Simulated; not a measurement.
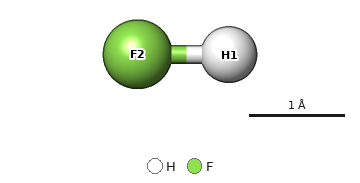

The input geometry (ball-and-stick view, seen on its broad side; atoms are numbered from 1 in the order of the input). Bond lengths as drawn: F–H 0.96 Å.

## Geometry relaxation of HF

HF, computed with RKS PBE0-D4/def2-TZVP.

Figures and captions count atoms from 1; the log counts them from 0 in places.

## The input
```yaml
crystal:
  periodic: [false, false, false]
  atoms:
    - {symbol: H, position_ang: [-0.345423, 0.179415, 1.820184]}
    - {symbol: F, position_ang: [-0.208146, -0.559024, 2.419386]}
basis:
  gaussian: {orbitals: def2-TZVP}
hamiltonian: {xc: pbe0, dispersion: d4}
relax: {f_tol: 0.005, max_steps: 200}
```

Machine: 4 threads of Arm Neoverse V1, 23 GiB of memory available, shared host.

Launch command:
```bash
dft run in.yaml --threads 4 --pin off --events-out ev --progress --plain --max-ram 9574MiB
```

## Log
```
Functional definition: PBE0
  name "PBE0"
  cite "Adamo & Barone, J. Chem. Phys. 110, 6158 (1999) doi:10.1063/1.478522"
  cite "Perdew, Burke & Ernzerhof, Phys. Rev. Lett. 77, 3865 (1996) doi:10.1103/PhysRevLett.77.3865"
  parent pbe
  parameter a = 0.25
  parameter kappa = 0.804
  parameter beta = 0.06672455060314922
  exchange = (1 - a)*pbe_x(kappa = kappa, mu = beta*pi^2/3) + a*exact_x
  correlation = pbe_c(beta = beta)
200 factors; their error is unknown
mean field evaluation 1: about -2730.3652 eV, gradient 3.1e1 eV
mean field evaluation 2: about -2728.9350 eV, gradient 4.7e1 eV
mean field evaluation 4: about -2731.7433 eV, gradient 1.5e-1 eV
mean field evaluation 8: about -2731.7559 eV, gradient 1.3e-3 eV
mean field -2731.75589029 eV, -100.3901773175 hartree, gradient 7.4e-6 eV, S^2 0.000000; 0 other end points of the search recorded, 0 dependent functions left out
the calculation of the forces begins
reference -2731.75589928 eV, -100.3901776478 hartree; 5, 5 occupied and 32, 32 virtual orbitals, 200 factors
relax step   1: F+E_penalty+E_count = -2731.75741692 eV  Δ(F+E_penalty+E_count) = +0.000e0 eV  max|allowed force component| = 1.645e0 eV/Å  Δτ_max = 0.0000 Å  (21 SCF iters, accepted)
these checks for a lower state are left out or cut short: starts, cluster_reference, orbital_swaps, neighbouring_geometries, increment
200 factors; their error is unknown
mean field evaluation 16: about -2731.7991 eV, gradient 1.9e-1 eV
mean field -2731.79915066 eV, -100.3917671067 hartree, gradient 2.5e-5 eV, S^2 0.000000; 0 other end points of the search recorded, 0 dependent functions left out
the calculation of the forces begins
reference -2731.79915923 eV, -100.3917674217 hartree; 5, 5 occupied and 32, 32 virtual orbitals, 200 factors
relax step   2: F+E_penalty+E_count = -2731.80066699 eV  Δ(F+E_penalty+E_count) = -4.325e-2 eV  max|allowed force component| = 4.179e-1 eV/Å  Δτ_max = 0.0158 Å  (23 SCF iters, accepted)
these checks for a lower state are left out or cut short: starts, cluster_reference, orbital_swaps, neighbouring_geometries, increment
200 factors; their error is unknown
mean field -2731.80166789 eV, -100.3918596132 hartree, gradient 2.5e-5 eV, S^2 0.000000; 0 other end points of the search recorded, 0 dependent functions left out
the calculation of the forces begins
reference -2731.80167631 eV, -100.3918599227 hartree; 5, 5 occupied and 32, 32 virtual orbitals, 200 factors
relax step   3: F+E_penalty+E_count = -2731.80318084 eV  Δ(F+E_penalty+E_count) = -2.514e-3 eV  max|allowed force component| = 4.834e-2 eV/Å  Δτ_max = 0.0051 Å  (25 SCF iters, accepted)
these checks for a lower state are left out or cut short: starts, cluster_reference, orbital_swaps, neighbouring_geometries, increment
200 factors; their error is unknown
mean field evaluation 32: about -2731.8017 eV, gradient 1.9e-1 eV
mean field -2731.80168993 eV, -100.3918604233 hartree, gradient 2.5e-5 eV, S^2 0.000000; 0 other end points of the search recorded, 0 dependent functions left out
the calculation of the forces begins
reference -2731.80169838 eV, -100.3918607336 hartree; 5, 5 occupied and 32, 32 virtual orbitals, 200 factors
relax step   4: F+E_penalty+E_count = -2731.80320341 eV  Δ(F+E_penalty+E_count) = -2.257e-5 eV  max|allowed force component| = 2.654e-2 eV/Å  Δτ_max = 0.0008 Å  (25 SCF iters, accepted)
these checks for a lower state are left out or cut short: starts, cluster_reference, orbital_swaps, neighbouring_geometries, increment
200 factors; their error is unknown
mean field -2731.80169997 eV, -100.3918607921 hartree, gradient 2.5e-5 eV, S^2 0.000000; 0 other end points of the search recorded, 0 dependent functions left out
the calculation of the forces begins
reference -2731.80170840 eV, -100.3918611022 hartree; 5, 5 occupied and 32, 32 virtual orbitals, 200 factors
relax step   5: F+E_penalty+E_count = -2731.80321326 eV  Δ(F+E_penalty+E_count) = -9.850e-6 eV  max|allowed force component| = 4.629e-5 eV/Å  Δτ_max = 0.0003 Å  (25 SCF iters, accepted)
200 factors; their error is unknown
mean field evaluation 64: about -2731.8017 eV, gradient 6.8e-6 eV
```

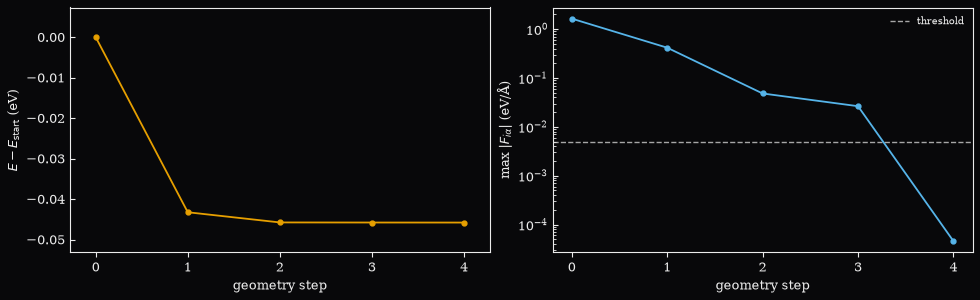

Progress of the relaxation, step by step (the first geometry is step 0 here and step 1 in the log).

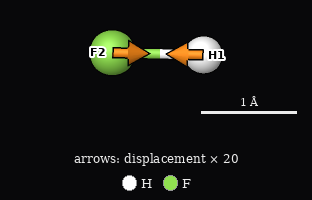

The starting structure with the displacements as orange arrows, magnified 20 times (ball-and-stick view, seen at a tilt). The two geometries are laid on each other by the best rigid fit. The largest moves after the best rigid fit, 0.020 Å, are those of H1 and F2. Largest moves by element: F 0.020 Å, H 0.020 Å. Among the contacts that change: H1–F2 0.961 → 0.920 Å. Over 4 geometry steps the energy falls by 0.046 eV. Largest force component: 1.6 eV/Å at the start, under 0.0001 eV/Å at the end. (Atoms are counted from 1 in the order of the input.)

```
mean field -2731.80169997 eV, -100.3918607921 hartree, gradient 2.5e-5 eV, S^2 0.000000; 1 other end points of the search recorded, 0 dependent functions left out
the calculation of the forces begins
reference -2731.80170840 eV, -100.3918611022 hartree; 5, 5 occupied and 32, 32 virtual orbitals, 200 factors
Total energy: -2731.80322170 eV, -100.3919167147 hartree
Atom 0 at    -0.342511     0.163749     1.832896 Å, force     0.000009    -0.000046     0.000038 eV/Å
Atom 1 at    -0.211058    -0.543358     2.406674 Å, force    -0.000009     0.000046    -0.000038 eV/Å
Dipole moment:    -0.057268     0.308053    -0.249968 e Å
```

## Trajectory as extended XYZ (Å, eV, eV/Å), 5 frames, from step=1 to step=5
```
2
Properties=species:S:1:pos:R:3:forces:R:3 step=1 energy=-2731.75742
H    -0.3454    0.1794    1.8202    0.3057  -1.6445   1.3344
F    -0.2081   -0.5590    2.4194   -0.3057   1.6445  -1.3344
2
Properties=species:S:1:pos:R:3:forces:R:3 step=2 energy=-2731.80067
H    -0.3432    0.1673    1.8300    0.0777  -0.4179   0.3391
F    -0.2104   -0.5469    2.4096   -0.0777   0.4179  -0.3391
2
Properties=species:S:1:pos:R:3:forces:R:3 step=3 energy=-2731.80318
H    -0.3424    0.1634    1.8332   -0.0090   0.0483  -0.0392
F    -0.2111   -0.5430    2.4064    0.0090  -0.0483   0.0392
2
Properties=species:S:1:pos:R:3:forces:R:3 step=4 energy=-2731.80320
H    -0.3426    0.1640    1.8327    0.0049  -0.0265   0.0215
F    -0.2110   -0.5436    2.4069   -0.0049   0.0265  -0.0215
2
Properties=species:S:1:pos:R:3:forces:R:3 step=5 energy=-2731.80321
H    -0.3425    0.1637    1.8329    0.0000   0.0000   0.0000
F    -0.2111   -0.5434    2.4067    0.0000   0.0000   0.0000
```

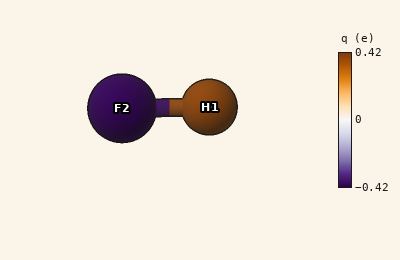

Mulliken charges, as the colour of each atom (ball-and-stick view, seen at a tilt; atoms are numbered from 1 in the order of the input; Mulliken charges depend strongly on the basis). By element: H +0.40 and F −0.40 e.

## Key numbers

```csv
quantity,value
outcome,converged
total energy,−2731.8032 eV
mean-field energy,−2731.8017 eV
dispersion energy,−0.0015 eV
SCF solution under orbital rotations,stable
largest force (length of the vector) at the end,under 0.001 eV/Å
dipole moment,1.93 D
wall time,0.6 s (CPU time 1.6 s)
peak memory,0.43 GiB
```
